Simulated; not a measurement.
# Mg: biaxial against axial strain

Aim: for Mg, map the energy over biaxial and axial strain.

Program: an electronic-structure code. Level of theory: DFT PBE, scalar-relativistic, plane waves, PAW. These are calculated values, not measurements.

**What is known from experiment.**

Magnesium, hexagonal close-packed (P6₃/mmc)

Q: What is the spacing of the hexagonal planes?
A: STEM fringes in the Mg layers of a Mg/Co multilayer give c/2 = 0.26 ± 0.01 nm, matching bulk Mg [3]. This agrees with the hexagonal close-packed structure but is too coarse to test a computed c.

Q: How stiff is it?
A: Nanoindentation of a diamond-polished polycrystal gives a Young modulus of 38 ± 2 GPa [2], below the usual 45 GPa or so.

Q: How well does it conduct?
A: At room temperature, a film on glass has a resistivity of 5.69 ± 0.06 μΩ cm, above the usual 4.4 μΩ cm or so, probably because of surface oxide or impurities [1]. Phonons and defects supply all of this, so a static, perfect crystal would show none.

Q: What do core-level spectra show?
A: XPS of an argon-sputtered film puts Mg 2p at 48.7 eV [6], a doubtful value about 1 eV below the usual one. In ball-milled Mg(B₃H₈)₂–MgH₂, a small, broad X-ray absorption peak near 1300 eV is assigned to metallic Mg at the surface [5].

Q: How does its deposition compare with sodium's?
A: In tetrahydrofuran, cyclic voltammetry places Mg deposition 0.57 V above that of Na [4], which is not a difference of standard potentials.

Sources

[1] "The highly tunable Mg-Ni-H switchable mirror system" (2005, arXiv:cond-mat/0503147)
[2] "Enhancing Magnesium Bioactivity for Biomedical Applications: Effects of Laser Texturing and Sandblasting on Surface Properties" (2024, doi:10.3390/ma17204978)
[3] "Investigation of the thermal stability of Mg/Co periodic multilayers for EUV applications" (2011, arXiv:1112.1292)
[4] "Magnesium-Sodium Hybrid Battery With High Voltage, Capacity and Cyclability" (2018, doi:10.3389/fchem.2018.00611)
[5] "Thermal Conversion of Unsolvated Mg(B3H8)2 to BH4– in the Presence of MgH2" (2021, doi:10.1021/acsaem.1c00159)
[6] "Destabilized Passivation Layer on Magnesium-Based Intermetallics as Potential Anode Active Materials for Magnesium Ion Batteries" (2019, doi:10.3389/fchem.2019.00007)

This is context; the session makes no direct comparison.

**1. The starting structure**

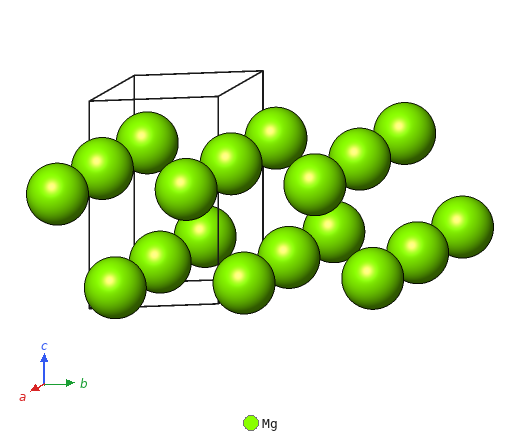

The starting structure, seen slightly off an axis (magnesium green). 3×3×1 cells are drawn.

Coordinates:

```cif
data_structure
_symmetry_space_group_name_H-M 'P6_3/mmc'
_symmetry_Int_Tables_number 194
_cell_length_a 3.2093
_cell_length_b 3.2093
_cell_length_c 5.2103
_cell_angle_alpha 90.000
_cell_angle_beta 90.000
_cell_angle_gamma 120.000
_cell_volume 46.47
loop_
_atom_site_label
_atom_site_type_symbol
_atom_site_symmetry_multiplicity
_atom_site_Wyckoff_symbol
_atom_site_fract_x
_atom_site_fract_y
_atom_site_fract_z
_atom_site_occupancy
Mg1 Mg 2 c 0.33333 0.66667 0.25000 1
```

No relaxation comes first: the listed cell is the starting point.

**2. Zero of energy**

Reference values: F = -3847.6089 eV; pressure -0.43 GPa; largest force 0.000 eV/Å; gap on the mesh none (metal). It was computed beforehand with the settings of the runs below.

**3. Setting up biaxial against axial strain**

The cell is strained by p along both x and y and by q along z, with fractional coordinates fixed.

**4. p = -0.080, q = -0.080**

Contents of input.yaml:

```yaml
crystal:
  lattice:
    - [2.9525298099, 0.0, 0.0]
    - [-1.4762649049, 2.5569658208, 0.0]
    - [0.0, 0.0, 4.7935036]
  atoms:
    - { symbol: Mg, position: [0.3333333333, 0.6666666667, 0.25] }
    - { symbol: Mg, position: [0.6666666667, 0.3333333333, 0.75] }
basis:
  ecutwfc: 420
kpoints:
  mp_grid: { grid: [18, 18, 10] }
hamiltonian:
  xc: pbe
scf:
  occupations: { method: gaussian, width: 0.15 }
output:
  forces: true
  stress: true
  eigenvalues: true
```

Launch:

```console
$ dft run input.yaml --threads 1 --pin off --max-ram 2560MiB --backend cpu --events-out ev --progress --plain --runs-dir out
```

Output (excerpt; [...] marks lines left out):

```text
Warning: RAYON_NUM_THREADS=1 ignored (pool sized by the plan → 1); use --threads N
[...]
Pseudopotentials: kind: paw
Pseudopotential: Mg, paw, valence charge 10, recommended cutoff 420 eV (normal), Mg.paw
Functional definition: PBE
[...]
Crystal: 2 atoms, lattice volume = 36.189 Å³
Basis set: ecut = 420 eV, 701 PW (Γ), exchange–correlation on 40×40×72 points (8 copies of the dense FFT grid, shifted against one another)
Bands: 14, of which v1, the nominal top of the filled ones, is band 10 counted from 1 (9 counted from 0)
Symmetry: 24 space group operations
Space group: P63/mmc (ITA 194), of the structure as read, at distance tolerance 3.3e-5 Å
k-points: 222 of 3240
[...]
SCF converged after 6 iterations
Free energy (F): -3847.268099 eV
[...]
E sigma→0 (E₀):  -3847.264455 eV
Entropy (-TS):   -0.007288 eV (-3.644 meV/atom)
Fermi energy:    7.824333 eV
[...]
--- Forces (eV/Å), atoms counted from 1 ---
  atom   1  Mg     0.00000000     0.00000000     0.00000000
  atom   2  Mg    -0.00000000    -0.00000000     0.00000000
[...]
--- Stress (GPa, compression-positive) ---
       13.867997      -0.000000       0.000000
        0.000000      13.867997       0.000000
        0.000000       0.000000      13.373169
  P = ⅓ Tr σ = 13.7031 GPa (137.031 kbar)
--- Band table (eV; the first three rows and the last of 222) ---
  k-point 0: bands = ["-67.8519", "-67.8424", "-34.6449", "-34.5741", "-34.5741", "-34.5637", "-34.5626", "-34.5626", "-0.1899", "5.7572", "6.5972", "20.2042", "20.2042", "20.8416"]
[...]
```

Wall time 4.5 s (1 thread of Arm Neoverse V1, shared host); peak memory 0.34 GiB.

**5. Point p = -0.080, q = 0.000**

Changes to input.yaml since step 4:

```diff
@@ -4,3 +4,3 @@
     - [-1.4762649049, 2.5569658208, 0.0]
-    - [0.0, 0.0, 4.7935036]
+    - [0.0, 0.0, 5.21033]
   atoms:
```

Launch:

```console
$ dft run input.yaml --threads 1 --pin off --max-ram 2560MiB --backend cpu --events-out ev --progress --plain --runs-dir out
```

Output (excerpt; [...] marks lines left out):

```text
[...]
SCF converged after 6 iterations
Free energy (F): -3847.423053 eV
[...]
E sigma→0 (E₀):  -3847.418189 eV
Entropy (-TS):   -0.009727 eV (-4.864 meV/atom)
Fermi energy:    6.996405 eV
[...]
--- Forces (eV/Å), atoms counted from 1 ---
  atom   1  Mg     0.00000000     0.00000000     0.00000000
  atom   2  Mg    -0.00000000    -0.00000000     0.00000000
[...]
--- Stress (GPa, compression-positive) ---
       10.415445       0.000000       0.000000
       -0.000000      10.415445       0.000000
        0.000000       0.000000       3.297419
  P = ⅓ Tr σ = 8.0428 GPa (80.428 kbar)
--- Band table (eV; the first three rows and the last of 222) ---
  k-point 0: bands = ["-68.7692", "-68.7650", "-35.5457", "-35.4997", "-35.4918", "-35.4918", "-35.4867", "-35.4867", "-0.6109", "4.6266", "4.9833", "18.6779", "19.8334", "19.8334"]
[...]
```

Run time: 4.8 s. Hardware: 1 thread of Arm Neoverse V1, shared host; peak memory 0.35 GiB.

**6. Point p = -0.080, q = 0.080**

Changes to input.yaml since step 5:

```diff
@@ -4,3 +4,3 @@
     - [-1.4762649049, 2.5569658208, 0.0]
-    - [0.0, 0.0, 5.21033]
+    - [0.0, 0.0, 5.6271564]
   atoms:
```

Launch:

```console
$ dft run input.yaml --threads 1 --pin off --max-ram 2560MiB --backend cpu --events-out ev --progress --plain --runs-dir out
```

Output (excerpt; [...] marks lines left out):

```text
Warning: RAYON_NUM_THREADS=1 ignored (pool sized by the plan → 1); use --threads N
[...]
[... 3 set-up lines as earlier in the session ...]
[...]
Crystal: 2 atoms, lattice volume = 42.482 Å³
Basis set: ecut = 420 eV, 835 PW (Γ), exchange–correlation on 40×40×80 points (8 copies of the dense FFT grid, shifted against one another)
[...]
  atom   2  Mg    -0.00000000     0.00000000    -0.00000000
[...]
--- Stress (GPa, compression-positive) ---
        7.950133      -0.000000       0.000000
        0.000000       7.950133       0.000000
        0.000000       0.000000      -1.680020
  P = ⅓ Tr σ = 4.7401 GPa (47.401 kbar)
--- Band table (eV; the first three rows and the last of 222) ---
  k-point 0: bands = ["-69.5684", "-69.5666", "-36.3382", "-36.3128", "-36.2897", "-36.2897", "-36.2874", "-36.2874", "-0.9651", "3.6114", "3.7752", "16.1903", "17.1409", "19.4829"]
[...]
```

Wall time 5.2 s (1 thread of Arm Neoverse V1, shared host); peak memory 0.36 GiB.

**7. At p = 0.000, q = -0.080**

Changes to input.yaml since step 6:

```diff
@@ -2,5 +2,5 @@
   lattice:
-    - [2.9525298099, 0.0, 0.0]
-    - [-1.4762649049, 2.5569658208, 0.0]
-    - [0.0, 0.0, 5.6271564]
+    - [3.2092715325, 0.0, 0.0]
+    - [-1.6046357662, 2.7793106748, 0.0]
+    - [0.0, 0.0, 4.7935036]
   atoms:
```

Launch:

```console
$ dft run input.yaml --threads 1 --pin off --max-ram 2560MiB --backend cpu --events-out ev --progress --plain --runs-dir out
```

Output (excerpt; [...] marks lines left out):

```text
[...]
SCF converged after 6 iterations
Free energy (F): -3847.547858 eV
[...]
E sigma→0 (E₀):  -3847.543496 eV
Entropy (-TS):   -0.008724 eV (-4.362 meV/atom)
Fermi energy:    6.275409 eV
[...]
--- Forces (eV/Å), atoms counted from 1 ---
  atom   1  Mg     0.00000000     0.00000000     0.00000000
  atom   2  Mg    -0.00000000    -0.00000000     0.00000000
[...]
--- Stress (GPa, compression-positive) ---
        1.528203      -0.000000      -0.000000
       -0.000000       1.528203       0.000000
       -0.000000       0.000000       6.705804
  P = ⅓ Tr σ = 3.2541 GPa (32.541 kbar)
--- Band table (eV; the first three rows and the last of 222) ---
  k-point 0: bands = ["-69.6437", "-69.6376", "-36.4234", "-36.3867", "-36.3867", "-36.3765", "-36.3765", "-36.3700", "-0.9892", "4.9694", "5.8224", "16.6995", "16.6995", "16.7633"]
[...]
```

Run time: 4.9 s. Hardware: 1 thread of Arm Neoverse V1, shared host; peak memory 0.36 GiB.

**8. Point p = 0.000, q = 0.080**

Changes to input.yaml since step 7:

```diff
@@ -4,3 +4,3 @@
     - [-1.6046357662, 2.7793106748, 0.0]
-    - [0.0, 0.0, 4.7935036]
+    - [0.0, 0.0, 5.6271564]
   atoms:
```

Launch:

```console
$ dft run input.yaml --threads 1 --pin off --max-ram 2560MiB --backend cpu --events-out ev --progress --plain --runs-dir out
```

Output (excerpt; [...] marks lines left out):

```text
[...]
SCF converged after 6 iterations
Free energy (F): -3847.550075 eV
[...]
E sigma→0 (E₀):  -3847.544190 eV
Entropy (-TS):   -0.011769 eV (-5.884 meV/atom)
Fermi energy:    4.948593 eV
[...]
--- Forces (eV/Å), atoms counted from 1 ---
  atom   1  Mg    -0.00000000     0.00000000     0.00000000
  atom   2  Mg     0.00000000    -0.00000000     0.00000000
[...]
--- Stress (GPa, compression-positive) ---
       -1.564826      -0.000000       0.000000
        0.000000      -1.564826       0.000000
        0.000000       0.000000      -4.181884
  P = ⅓ Tr σ = -2.4372 GPa (-24.372 kbar)
--- Band table (eV; the first three rows and the last of 222) ---
  k-point 0: bands = ["-71.1817", "-71.1805", "-37.9492", "-37.9318", "-37.9219", "-37.9219", "-37.9198", "-37.9198", "-1.6112", "3.0248", "3.0886", "15.4120", "16.1455", "16.1455"]
[...]
```

Run time: 5.3 s. Hardware: 1 thread of Arm Neoverse V1, shared host; peak memory 0.38 GiB.

**9. Point p = 0.080, q = -0.080**

Changes to input.yaml since step 8:

```diff
@@ -2,5 +2,5 @@
   lattice:
-    - [3.2092715325, 0.0, 0.0]
-    - [-1.6046357662, 2.7793106748, 0.0]
-    - [0.0, 0.0, 5.6271564]
+    - [3.4660132551, 0.0, 0.0]
+    - [-1.7330066275, 3.0016555288, 0.0]
+    - [0.0, 0.0, 4.7935036]
   atoms:
```

Launch:

```console
$ dft run input.yaml --threads 1 --pin off --max-ram 2560MiB --backend cpu --events-out ev --progress --plain --runs-dir out
```

Output (excerpt; [...] marks lines left out):

```text
[...]
SCF converged after 6 iterations
Free energy (F): -3847.484035 eV
[...]
E sigma→0 (E₀):  -3847.478773 eV
Entropy (-TS):   -0.010523 eV (-5.262 meV/atom)
Fermi energy:    4.997418 eV
[...]
--- Forces (eV/Å), atoms counted from 1 ---
  atom   1  Mg     0.00000000    -0.00000000     0.00000000
  atom   2  Mg    -0.00000000     0.00000000     0.00000000
[...]
--- Stress (GPa, compression-positive) ---
       -3.610338       0.000000       0.000000
       -0.000000      -3.610338       0.000000
        0.000000       0.000000       1.981200
  P = ⅓ Tr σ = -1.7465 GPa (-17.465 kbar)
--- Band table (eV; the first three rows and the last of 222) ---
  k-point 0: bands = ["-71.1304", "-71.1265", "-37.8989", "-37.8827", "-37.8827", "-37.8743", "-37.8743", "-37.8642", "-1.5941", "4.3715", "5.2466", "13.4773", "13.4773", "13.8878"]
[...]
```

Run time: 5.7 s. Hardware: 1 thread of Arm Neoverse V1, shared host; peak memory 0.38 GiB.

**10. At p = 0.080, q = 0.000**

Changes to input.yaml since step 9:

```diff
@@ -4,3 +4,3 @@
     - [-1.7330066275, 3.0016555288, 0.0]
-    - [0.0, 0.0, 4.7935036]
+    - [0.0, 0.0, 5.21033]
   atoms:
```

Launch:

```console
$ dft run input.yaml --threads 1 --pin off --max-ram 2560MiB --backend cpu --events-out ev --progress --plain --runs-dir out
```

Output (excerpt; [...] marks lines left out):

```text
[...]
SCF converged after 6 iterations
Free energy (F): -3847.468145 eV
[...]
E sigma→0 (E₀):  -3847.463470 eV
Entropy (-TS):   -0.009349 eV (-4.675 meV/atom)
Fermi energy:    4.400245 eV
[...]
--- Forces (eV/Å), atoms counted from 1 ---
  atom   1  Mg     0.00000000    -0.00000000     0.00000000
  atom   2  Mg     0.00000000     0.00000000     0.00000000
[...]
--- Stress (GPa, compression-positive) ---
       -4.769687       0.000000       0.000000
        0.000000      -4.769687       0.000000
        0.000000       0.000000      -2.766135
  P = ⅓ Tr σ = -4.1018 GPa (-41.018 kbar)
--- Band table (eV; the first three rows and the last of 222) ---
  k-point 0: bands = ["-71.8702", "-71.8684", "-38.6317", "-38.6222", "-38.6222", "-38.6182", "-38.6182", "-38.6112", "-1.8680", "3.3374", "3.8119", "13.2856", "13.2856", "13.6481"]
[...]
```

Wall time 5.9 s (1 thread of Arm Neoverse V1, shared host); peak memory 0.39 GiB.

**11. At p = 0.080, q = 0.080**

Changes to input.yaml since step 10:

```diff
@@ -4,3 +4,3 @@
     - [-1.7330066275, 3.0016555288, 0.0]
-    - [0.0, 0.0, 5.21033]
+    - [0.0, 0.0, 5.6271564]
   atoms:
```

Launch:

```console
$ dft run input.yaml --threads 1 --pin off --max-ram 2560MiB --backend cpu --events-out ev --progress --plain --runs-dir out
```

Output (excerpt; [...] marks lines left out):

```text
[...]
SCF converged after 6 iterations
Free energy (F): -3847.352490 eV
[...]
E sigma→0 (E₀):  -3847.346421 eV
Entropy (-TS):   -0.012138 eV (-6.069 meV/atom)
Fermi energy:    3.856617 eV
[...]
--- Forces (eV/Å), atoms counted from 1 ---
  atom   1  Mg     0.00000000    -0.00000000     0.00000000
  atom   2  Mg    -0.00000000     0.00000000     0.00000000
[...]
--- Stress (GPa, compression-positive) ---
       -5.263901      -0.000000       0.000000
       -0.000000      -5.263901       0.000000
        0.000000       0.000000      -5.296803
  P = ⅓ Tr σ = -5.2749 GPa (-52.749 kbar)
--- Band table (eV; the first three rows and the last of 222) ---
  k-point 0: bands = ["-72.5147", "-72.5139", "-39.2759", "-39.2649", "-39.2649", "-39.2641", "-39.2630", "-39.2630", "-2.0974", "2.5650", "2.5926", "13.1150", "13.1150", "13.4329"]
[...]
```

It took 6.3 s on 1 thread of Arm Neoverse V1, shared host; peak memory 0.4 GiB.

**12. At p = -0.080, q = -0.040**

Changes to input.yaml since step 11:

```diff
@@ -2,5 +2,5 @@
   lattice:
-    - [3.4660132551, 0.0, 0.0]
-    - [-1.7330066275, 3.0016555288, 0.0]
-    - [0.0, 0.0, 5.6271564]
+    - [2.9525298099, 0.0, 0.0]
+    - [-1.4762649049, 2.5569658208, 0.0]
+    - [0.0, 0.0, 5.0019168]
   atoms:
```

Launch:

```console
$ dft run input.yaml --threads 1 --pin off --max-ram 2560MiB --backend cpu --events-out ev --progress --plain --runs-dir out
```

Output (excerpt; [...] marks lines left out):

```text
[...]
SCF converged after 6 iterations
Free energy (F): -3847.370319 eV
[...]
E sigma→0 (E₀):  -3847.365894 eV
Entropy (-TS):   -0.008852 eV (-4.426 meV/atom)
Fermi energy:    7.386594 eV
[...]
--- Forces (eV/Å), atoms counted from 1 ---
  atom   1  Mg     0.00000000     0.00000000     0.00000000
  atom   2  Mg    -0.00000000    -0.00000000    -0.00000000
[...]
--- Stress (GPa, compression-positive) ---
       11.956395       0.000000      -0.000000
        0.000000      11.956395       0.000000
       -0.000000       0.000000       7.594980
  P = ⅓ Tr σ = 10.5026 GPa (105.026 kbar)
--- Band table (eV; the first three rows and the last of 222) ---
  k-point 0: bands = ["-68.3257", "-68.3193", "-35.1089", "-35.0483", "-35.0483", "-35.0475", "-35.0405", "-35.0405", "-0.4103", "5.1503", "5.7580", "19.9636", "20.0156", "20.0156"]
[...]
```

Run time: 4.7 s. Hardware: 1 thread of Arm Neoverse V1, shared host; peak memory 0.35 GiB.

**13. At p = -0.080, q = 0.040**

Changes to input.yaml since step 12:

```diff
@@ -4,3 +4,3 @@
     - [-1.4762649049, 2.5569658208, 0.0]
-    - [0.0, 0.0, 5.0019168]
+    - [0.0, 0.0, 5.4187432]
   atoms:
```

Launch:

```console
$ dft run input.yaml --threads 1 --pin off --max-ram 2560MiB --backend cpu --events-out ev --progress --plain --runs-dir out
```

Output (excerpt; [...] marks lines left out):

```text
Warning: RAYON_NUM_THREADS=1 ignored (pool sized by the plan → 1); use --threads N
[...]
[... 3 set-up lines as earlier in the session ...]
[...]
Crystal: 2 atoms, lattice volume = 40.909 Å³
Basis set: ecut = 420 eV, 799 PW (Γ), exchange–correlation on 40×40×80 points (8 copies of the dense FFT grid, shifted against one another)
[...]
  atom   2  Mg     0.00000000     0.00000000    -0.00000000
[...]
--- Stress (GPa, compression-positive) ---
        8.940400      -0.000000       0.000000
       -0.000000       8.940400       0.000000
        0.000000       0.000000       0.602095
  P = ⅓ Tr σ = 6.1610 GPa (61.610 kbar)
--- Band table (eV; the first three rows and the last of 222) ---
  k-point 0: bands = ["-69.1832", "-69.1805", "-35.9551", "-35.9208", "-35.9055", "-35.9055", "-35.9021", "-35.9021", "-0.7951", "4.1722", "4.2687", "17.3983", "18.7972", "19.6561"]
[...]
```

It took 5 s on 1 thread of Arm Neoverse V1, shared host; peak memory 0.35 GiB.

**14. p = -0.040, q = -0.080**

Changes to input.yaml since step 13:

```diff
@@ -2,5 +2,5 @@
   lattice:
-    - [2.9525298099, 0.0, 0.0]
-    - [-1.4762649049, 2.5569658208, 0.0]
-    - [0.0, 0.0, 5.4187432]
+    - [3.0809006712, 0.0, 0.0]
+    - [-1.5404503356, 2.6681382478, 0.0]
+    - [0.0, 0.0, 4.7935036]
   atoms:
```

Launch:

```console
$ dft run input.yaml --threads 1 --pin off --max-ram 2560MiB --backend cpu --events-out ev --progress --plain --runs-dir out
```

Output (excerpt; [...] marks lines left out):

```text
Warning: RAYON_NUM_THREADS=1 ignored (pool sized by the plan → 1); use --threads N
[...]
[... 3 set-up lines as earlier in the session ...]
[...]
Crystal: 2 atoms, lattice volume = 39.404 Å³
Basis set: ecut = 420 eV, 761 PW (Γ), exchange–correlation on 48×48×72 points (8 copies of the dense FFT grid, shifted against one another)
[...]
  atom   2  Mg     0.00000000    -0.00000000    -0.00000000
[...]
--- Stress (GPa, compression-positive) ---
        6.524575       0.000000       0.000000
       -0.000000       6.524575       0.000000
        0.000000       0.000000       9.538352
  P = ⅓ Tr σ = 7.5292 GPa (75.292 kbar)
--- Band table (eV; the first three rows and the last of 222) ---
  k-point 0: bands = ["-68.7902", "-68.7826", "-35.5765", "-35.5249", "-35.5249", "-35.5140", "-35.5140", "-35.5106", "-0.6189", "5.3353", "6.1789", "18.3530", "18.3530", "18.6960"]
[...]
```

It took 5 s on 1 thread of Arm Neoverse V1, shared host; peak memory 0.36 GiB.

**15. At p = -0.040, q = 0.000**

Changes to input.yaml since step 14:

```diff
@@ -4,3 +4,3 @@
     - [-1.5404503356, 2.6681382478, 0.0]
-    - [0.0, 0.0, 4.7935036]
+    - [0.0, 0.0, 5.21033]
   atoms:
```

Launch:

```console
$ dft run input.yaml --threads 1 --pin off --max-ram 2560MiB --backend cpu --events-out ev --progress --plain --runs-dir out
```

Output (excerpt; [...] marks lines left out):

```text
[...]
SCF converged after 6 iterations
Free energy (F): -3847.573328 eV
[...]
E sigma→0 (E₀):  -3847.568268 eV
Entropy (-TS):   -0.010120 eV (-5.060 meV/atom)
Fermi energy:    6.228766 eV
[...]
--- Forces (eV/Å), atoms counted from 1 ---
  atom   1  Mg    -0.00000000     0.00000000     0.00000000
  atom   2  Mg     0.00000000    -0.00000000    -0.00000000
[...]
--- Stress (GPa, compression-positive) ---
        3.883547       0.000000       0.000000
        0.000000       3.883547       0.000000
        0.000000       0.000000       1.158730
  P = ⅓ Tr σ = 2.9753 GPa (29.753 kbar)
--- Band table (eV; the first three rows and the last of 222) ---
  k-point 0: bands = ["-69.6564", "-69.6530", "-36.4302", "-36.3924", "-36.3906", "-36.3906", "-36.3857", "-36.3857", "-0.9957", "4.2347", "4.6195", "18.0279", "18.0279", "18.0751"]
[...]
```

Run time: 5.1 s. Hardware: 1 thread of Arm Neoverse V1, shared host; peak memory 0.36 GiB.

**16. Point p = -0.040, q = 0.080**

Changes to input.yaml since step 15:

```diff
@@ -4,3 +4,3 @@
     - [-1.5404503356, 2.6681382478, 0.0]
-    - [0.0, 0.0, 5.21033]
+    - [0.0, 0.0, 5.6271564]
   atoms:
```

Launch:

```console
$ dft run input.yaml --threads 1 --pin off --max-ram 2560MiB --backend cpu --events-out ev --progress --plain --runs-dir out
```

Output (excerpt; [...] marks lines left out):

```text
[...]
SCF converged after 6 iterations
Free energy (F): -3847.546938 eV
[...]
E sigma→0 (E₀):  -3847.541324 eV
Entropy (-TS):   -0.011228 eV (-5.614 meV/atom)
Fermi energy:    5.581446 eV
[...]
--- Forces (eV/Å), atoms counted from 1 ---
  atom   1  Mg    -0.00000000     0.00000000     0.00000000
  atom   2  Mg     0.00000000    -0.00000000     0.00000000
[...]
--- Stress (GPa, compression-positive) ---
        2.061950      -0.000000       0.000000
        0.000000       2.061950       0.000000
        0.000000       0.000000      -2.883145
  P = ⅓ Tr σ = 0.4136 GPa (4.136 kbar)
--- Band table (eV; the first three rows and the last of 222) ---
  k-point 0: bands = ["-70.4122", "-70.4107", "-37.1818", "-37.1608", "-37.1447", "-37.1447", "-37.1425", "-37.1425", "-1.3123", "3.2942", "3.4077", "15.8069", "16.8125", "17.7256"]
[...]
```

Run time: 5.6 s. Hardware: 1 thread of Arm Neoverse V1, shared host; peak memory 0.37 GiB.

(Part 1 of 2 ends here.)
